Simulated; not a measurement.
Consider LaCrAsO, space group P4/nmm.

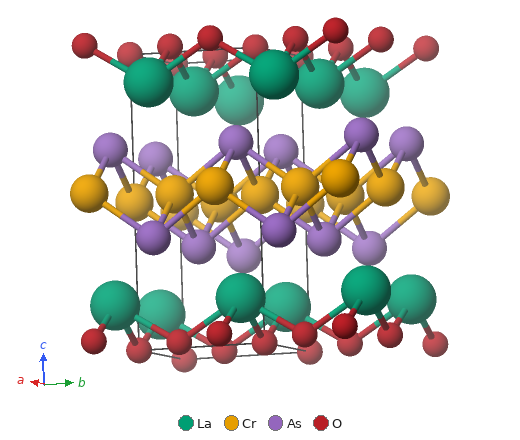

The structure (lanthanum teal, chromium orange, arsenic purple, oxygen red). 2×2×1 cells are drawn. Some periodic images of atoms are drawn too.

Symmetry: P4/nmm, No. 129, tetragonal system. Conventional cell: a = 4.041 Å, b = 4.041 Å, c = 8.986 Å, α = 90.00°, β = 90.00°, γ = 90.00°. Nearest to La lie 4 O at 2.36 Å. Cr has 4 As at 2.49 Å nearest. As has 4 Cr at 2.49 Å nearest. O has 4 La at 2.36 Å nearest. Farther neighbours and most contacts between anions are not listed.

```yaml
crystal:
  lattice:
    - [4.04120, 0.00000, 0.00000]
    - [0.00000, 4.04120, 0.00000]
    - [0.00000, 0.00000, 8.98630]
  atoms:
    - { symbol: La, position: [0.50000, 0.00000, 0.13650] }
    - { symbol: La, position: [0.00000, 0.50000, 0.86350] }
    - { symbol: Cr, position: [0.00000, 0.00000, 0.50000] }
    - { symbol: Cr, position: [0.50000, 0.50000, 0.50000] }
    - { symbol: As, position: [0.50000, 0.00000, 0.66250] }
    - { symbol: As, position: [0.00000, 0.50000, 0.33750] }
    - { symbol: O, position: [0.00000, 0.00000, 0.00000] }
    - { symbol: O, position: [0.50000, 0.50000, 0.00000] }
```

Computed with an electronic-structure code: PBE; plane-wave spin-polarised DFT, collinear, PAW, self-consistent single point; PAW set soft_1. Run with cutoff 420 eV, 8×8×4 k-mesh, Fermi-Dirac occupations, smearing width 0.05 eV, search for lower states off, initial order antiferro +-, supercell matrix ([1, 0, 0], [0, 1, 0], [0, 0, 1]), start orbitals atoms, PAW set soft 1, starting moments 0 0 2.5 -2.5 0 0 0 0 μB. Functional: PBE. The cell is a database entry; whether it is the phase that this substance takes at low temperature was not checked, so the results belong to this structure alone. The program's own search for lower states was off in the run that this rests on. This state has no gap, for one spin at least.

**Question.** What does the calculation give for the site moment?

Opposed moments of equal size cancel, so the cell has no net moment. Symmetry leaves 4 kinds of site among the 8 atoms, and equivalent atoms carry values of equal size. Of the site moment by atom, the largest in size is -2.43 μB, on Cr4.

Site moment by atom:

```csv
atom,site moment (μB)
La1,0.00
La2,0.00
Cr3,2.43
Cr4,-2.43
As5,0.00
As6,0.00
O7,-0.01
O8,0.01
```

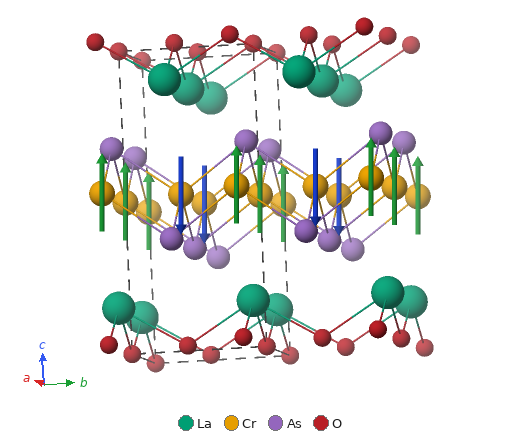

Site moment as arrows, the longest 2.43 μB. Up and down stand for the sign. Arrows give size and sign along the axis of quantisation, drawn up and down the page. The two directions have two colours. 2×2×1 cells are drawn.

Measured cost: 14 s on 8 threads of Intel Xeon at 2.80GHz (Skylake/Cascade Lake), shared host (SCF, PBE, spin-polarised, LaCrAsO, 8 atoms, k-mesh 8×8×4, cutoff 420 eV).

[Logs and program files are shortened in this print: banners, set-up blocks, solver, clock and traceback lines can be left out without a mark of their own.]

[Logs are printed without paths, hosts, clocks, repeated set-up lines and the standing remarks that a program may print on its own settings, such as how far it seeks lower states.]

[Hosts, paths, dates, database ids (printed as entryN), source tags and the programs' standing remarks are cut or masked in the printed files.]

[Where a cell is said to come from a database of computed structures, the database is the Materials Project.]
